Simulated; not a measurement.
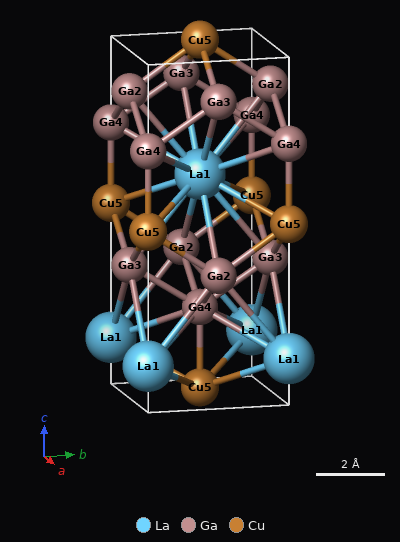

Fig. 1: The structure (ball-and-stick view of the cell 2 times as large as that of the calculation, set on its symmetry axes, seen slightly off an axis; atoms are numbered from 1 in the order of the input). An atom can appear more than once, as a periodic image.

Single-point calculation, with input and output: LaGa3Cu

System: LaGa3Cu (5 atoms in the cell).
Method: DFT PBEsol, scalar-relativistic, plane waves, PAW, no spin polarisation.

The structure derives from an entry of the Crystallography Open Database. Figures and captions count atoms from 1; the log counts them from 0 in places.

### The input
```yaml
crystal:
  lattice:
    - [-2.14896596, 2.14896596, 5.24145626]
    - [2.14896596, -2.14896596, 5.24145626]
    - [2.14896596, 2.14896596, -5.24145626]
  atoms:
    - { symbol: La, position: [0.1336, 0.1336, 0.0] }
    - { symbol: Ga, position: [0.8827, 0.3827, 0.5] }
    - { symbol: Ga, position: [0.3827, 0.8827, 0.5] }
    - { symbol: Ga, position: [0.7515, 0.7515, 0.0] }
    - { symbol: Cu, position: [0.5204, 0.5204, 0.0] }
basis:
  ecutwfc: 420
kpoints:
  mp_grid: { grid: [6, 6, 6] }
hamiltonian:
  xc: pbesol
scf:
  occupations: { method: gaussian, width: 0.1 }
output:
  forces: true
  stress: true
  eigenvalues: true
```

Launch command:
```bash
dft run input.yaml --threads 8 --pin off --max-ram 14336MiB --backend cpu --events-out ev --progress --plain --runs-dir out
```

### Log
```
Engine: dft, x86_64-unknown-linux-gnu
Pseudopotentials: kind: paw
Pseudopotential: La, paw, valence charge 11, recommended cutoff 420 eV (normal), La.paw
Pseudopotential: Ga, paw, valence charge 13, recommended cutoff 420 eV (normal), Ga.paw
Pseudopotential: Cu, paw, valence charge 19, recommended cutoff 420 eV (normal), Cu.paw
Functional definition: PBEsol
  exchange = pbesol_x
  correlation = pbesol_c
Crystal: 5 atoms, lattice volume = 96.821 Å³
Basis set: ecut = 420 eV, 1897 PW (Γ), exchange–correlation on 90×90×90 points (8 copies of the dense FFT grid, shifted against one another)
Bands: 42, of which v1, the nominal top of the filled ones, is band 35 counted from 1 (34 counted from 0)
Symmetry: 8 space group operations
Space group: I4mm (ITA 107), of the structure as read, at distance tolerance 4.6e-5 Å
k-points: 30 of 216 (time reversal used)
Non-local potential: La, projectors of the file, l = 0: 3, l = 1: 2, l = 2: 2, l = 3: 3
Non-local potential: Ga, projectors of the file, l = 0: 2, l = 1: 2, l = 2: 3, l = 3: 1
Non-local potential: Cu, projectors of the file, l = 0: 3, l = 1: 2, l = 2: 3, l = 3: 1
PAW form: soft (Blöchl's): semilocal exchange-correlation on the pseudo side does not see the compensation charge
PAW frozen core: La, regenerated for the run's functional, and the local potential with it (the file was generated under x = pbe(κ = 0.804, μ = 0.2195149727645171), c = pbe(β = 0.06672455060314922))
PAW frozen core: Ga, regenerated for the run's functional, and the local potential with it (the file was generated under x = pbe(κ = 0.804, μ = 0.2195149727645171), c = pbe(β = 0.06672455060314922))
PAW frozen core: Cu, regenerated for the run's functional, and the local potential with it (the file was generated under x = pbe(κ = 0.804, μ = 0.2195149727645171), c = pbe(β = 0.06672455060314922))
PAW one-centre angular grid: La, 590 points (default); XC on 64 Gauss nodes
PAW one-centre angular grid: Ga, 590 points (default); XC on 64 Gauss nodes
PAW one-centre angular grid: Cu, 590 points (default); XC on 64 Gauss nodes
Initial density: superposition of atomic densities (neutral atoms: chi_scale 0, normalization atom), corrected by the library's trained network
Initial wavefunctions: pseudopotential atomic-orbital guess
Functional: x = pbesol(κ = 0.804, μ = 0.12345679012345678), c = pbesol(β = 0.046)
SCF iter   1: F=—  HF=-23982.338723 eV  |F-HF|=—  |Δ(HF+E_count)|=         —  Δρ=7.84e-3  dr2=3.74e-2  ethr=1.77e-3  ⟨swp⟩=5.7  Hψ=4284  notcnv=0
preconditioner: auto → Kerker (q_TF=auto, 2.579 Å⁻¹)  [metal: Δε(μ)=0.056 eV  Ē_g=12.153 eV  σ=0.100 eV  W_gap=0.31  n_scr=32 (ndim 8)  ℏωp=29.0 eV  f_vac=0.000  D(μ)=2.04/eV (n_scr^D=10)]
SCF iter   2: F=—  HF=-23982.340691 eV  |F-HF|=—  |Δ(HF+E_count)|=   1.97e-3  Δρ=8.28e-3  dr2=4.63e-2  ethr=5.42e-5  ⟨swp⟩=2.4  Hψ=2648  notcnv=0  defer=9
SCF iter   3: F=—  HF=-23982.331828 eV  |F-HF|=—  |Δ(HF+E_count)|=   8.86e-3  Δρ=1.44e-3  dr2=2.17e-3  ethr=5.42e-5  ⟨swp⟩=2.0  Hψ=2279  notcnv=0  defer=9
SCF iter   4: F=—  HF=-23982.331463 eV  |F-HF|=—  |Δ(HF+E_count)|=   3.64e-4  Δρ=6.44e-4  dr2=6.97e-4  ethr=3.14e-6  ⟨swp⟩=2.2  Hψ=2198  notcnv=0  defer=9
SCF iter   5: F=—  HF=-23982.331290 eV  |F-HF|=—  |Δ(HF+E_count)|=   1.73e-4  Δρ=3.14e-4  dr2=8.66e-5  ethr=1.01e-6  ⟨swp⟩=2.0  Hψ=2016  notcnv=0  defer=9
SCF iter   6: F=—  HF=-23982.331325 eV  |F-HF|=—  |Δ(HF+E_count)|=   3.50e-5  Δρ=7.18e-5  dr2=4.46e-6  ethr=1.26e-7  ⟨swp⟩=2.0  Hψ=1488  notcnv=0  defer=9
SCF iter   7: F=—  HF=-23982.331325 eV  |F-HF|=—  |Δ(HF+E_count)|=   3.46e-7  Δρ=5.91e-5  dr2=2.74e-6  ethr=6.47e-9  ⟨swp⟩=2.0  Hψ=2231  notcnv=0  defer=9
SCF iter   8: F=—  HF=-23982.331325 eV  |F-HF|=—  |Δ(HF+E_count)|=   3.91e-7  Δρ=1.53e-5  dr2=2.08e-7  ethr=3.98e-9  ⟨swp⟩=2.0  Hψ=1964  notcnv=0  defer=7
SCF iter   9: F=-23982.331325 eV  HF=-23982.331325 eV  |F-HF|=5.88e-9  |Δ(HF+E_count)|=   1.70e-7  Δρ=7.52e-6  dr2=3.13e-8  ethr=1.45e-10  ⟨swp⟩=8.4  Hψ=5260  notcnv=0
SCF 1 converged in 9 iterations: F = -23982.331325 eV  dr2 = 3.13e-8
  greatest PAW one-centre occupation: 1.000 electrons in one spin orbital (limit 2), on the Cu atom at site 4 (counted from 0), in its partial waves of l = 0
```

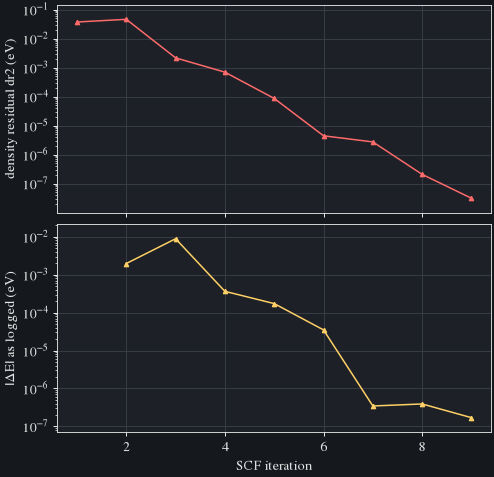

Fig. 2: Convergence of the self-consistent field: density residual dr2 and size of the energy change against the SCF iteration. The residual falls almost steadily, with no more than small rises.

```
SCF converged after 9 iterations
Free energy (F): -23982.331325 eV
Harris-Foulkes:  -23982.331325 eV  (|F-HF|=5.88e-9)
Internal energy: -23982.321534 eV  (E = F + TS)
E sigma→0 (E₀):  -23982.326429 eV
Entropy (-TS):   -0.009791 eV (-1.958 meV/atom)
Fermi energy:    11.817433 eV
--- Per-component energies (eV) ---
  E_band       = -511.660914
  E_kinetic    = 839.960821
  E_local      = -11312.953997  (includes V_loc(G=0)·N_el)
  E_nonlocal   = 1758.701901
  E_hartree    = 5188.953445
  E_xc         = -435.259410
  E_vxc        = -439.777152  (∫ρ·V_xc dr)
  E_paw        = -12796.033598  (= ΣΔE_a)
  E_vpaw       = -1735.491576  (= ΣTr[D̂ρ^β])
  E_aug_tail   = -0.000101  (compensation charges beyond the density's cutoff)
  E_ewald      = -7228.655241
  E_core_change = 2.964645  (= ΣΔE_core)
  E_smearing   = -0.009791  (= −TS)
  E_closure    = 0.000000  (closes the sum)
  Σ components = -23982.331325   (vs F -23982.331325, Δ=0.00e0)
--- Forces (eV/Å), atoms counted from 1 ---
  atom   1  La     0.00000000     0.00000000    -0.16240493
  atom   2  Ga     0.00000000     0.00000000     0.87339767
  atom   3  Ga    -0.00000000    -0.00000000     0.87339767
  atom   4  Ga     0.00000000    -0.00000000    -0.96781538
  atom   5  Cu    -0.00000000    -0.00000000    -0.61654708
  max |Σ_I F_I| component: 2.80e-5 eV/Å
--- Stress (GPa, compression-positive) ---
       -2.792626       0.000000      -0.000000
        0.000000      -2.792626       0.000000
       -0.000000       0.000000      -3.294957
  P = ⅓ Tr σ = -2.9601 GPa (-29.601 kbar)
--- Band table (eV; the first three rows and the last of 30) ---
  k-point 0: bands = ["-100.6751", "-58.2268", "-58.1744", "-58.1744", "-20.7322", "-4.5947", "-4.3513", "-4.3513", "-3.0408", "-3.0008", "-3.0008", "-2.9874", "-2.9569", "-2.8727", "-2.7328", "-2.7328", "-2.7117", "-2.7114", "-2.6887", "-2.6351", "-2.6041", "-2.6041", "-2.5922", "1.6642", "7.1705", "7.9717", "8.3466", "8.3466", "8.5985", "8.8466", "9.1870", "9.9485", "10.1454", "10.1454", "11.9066", "13.2161", "13.2161", "13.8044", "13.8713", "13.8713", "13.9218", "14.0947"]
  k-point 1: bands = ["-100.6751", "-58.2268", "-58.1744", "-58.1744", "-20.7252", "-4.5785", "-4.4387", "-4.4086", "-3.0511", "-3.0205", "-2.9856", "-2.9597", "-2.9099", "-2.8577", "-2.7672", "-2.7329", "-2.7263", "-2.7115", "-2.6843", "-2.6831", "-2.6121", "-2.5979", "-2.5590", "2.1598", "6.9185", "7.0171", "8.0673", "8.5247", "8.8295", "8.9456", "9.0274", "9.2444", "10.6172", "11.3028", "11.5625", "12.6552", "13.6479", "13.7395", "13.8197", "13.8205", "13.9032", "14.0960"]
  k-point 2: bands = ["-100.6751", "-58.2268", "-58.1744", "-58.1744", "-20.7114", "-4.5596", "-4.5560", "-4.5196", "-3.0610", "-3.0371", "-3.0024", "-2.9193", "-2.8879", "-2.8206", "-2.7963", "-2.7940", "-2.7156", "-2.7094", "-2.6813", "-2.6686", "-2.6141", "-2.6037", "-2.5268", "3.4494", "5.7798", "6.5084", "7.8487", "8.6380", "8.7554", "8.8016", "8.9400", "9.1093", "9.9967", "10.7839", "10.8540", "13.3683", "13.7496", "13.7631", "13.8735", "13.9179", "13.9606", "13.9801"]
  k-point 29: bands = ["-100.6751", "-58.2268", "-58.1744", "-58.1744", "-20.7314", "-4.6629", "-4.3414", "-4.3414", "-3.0393", "-3.0194", "-2.9968", "-2.9968", "-2.9586", "-2.8623", "-2.7398", "-2.7398", "-2.7149", "-2.7128", "-2.6918", "-2.6351", "-2.6242", "-2.6242", "-2.5903", "2.4283", "5.2658", "7.7251", "8.5221", "8.5934", "8.5934", "8.8491", "10.0906", "10.1602", "10.1602", "12.0685", "13.2151", "13.3470", "13.3470", "13.3916", "13.5809", "13.7623", "13.7623", "13.7771"]
```

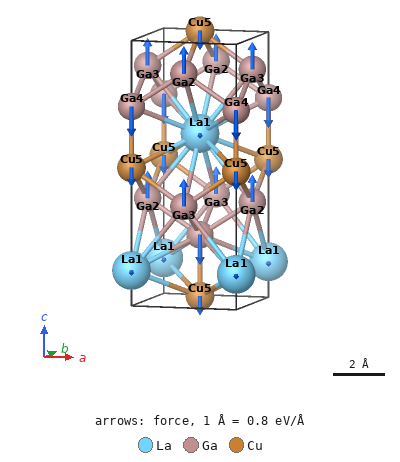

Fig. 3: Forces on the atoms as blue arrows (ball-and-stick view of the cell 2 times as large as that of the calculation, set on its symmetry axes, seen slightly off an axis; atoms are numbered from 1 in the order of the input). The largest act on Ga4 (0.97 eV/Å); Ga2, Ga3 (0.87 eV/Å); Cu5 (0.62 eV/Å). The geometry is not a stationary point of this energy.

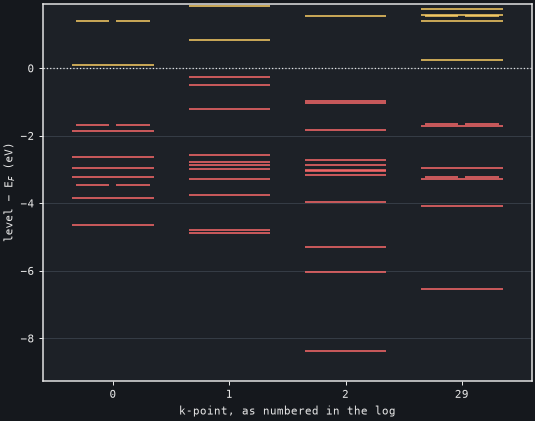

Fig. 4: Kohn–Sham levels near the Fermi level (dotted) at the few k-points that the log prints; levels within 0.02 eV of each other stand side by side. The system is metallic on the full mesh.

### Results in brief

```tsv
quantity	value
outcome	converged
space group (tolerance 0.01 Å)	I4mm (107)
electrons treated	69
free energy	−23982.3313 eV
Fermi energy	11.817 eV
gap on the k-point mesh	none (metallic)
pressure	−2.96 GPa
largest force (length of the vector)	0.968 eV/Å
hardware	8 threads of Intel Xeon (Granite Rapids), 32 GiB of memory available, shared host
wall time	1.4 s (CPU time 8.8 s)
peak memory	0.6 GiB
```
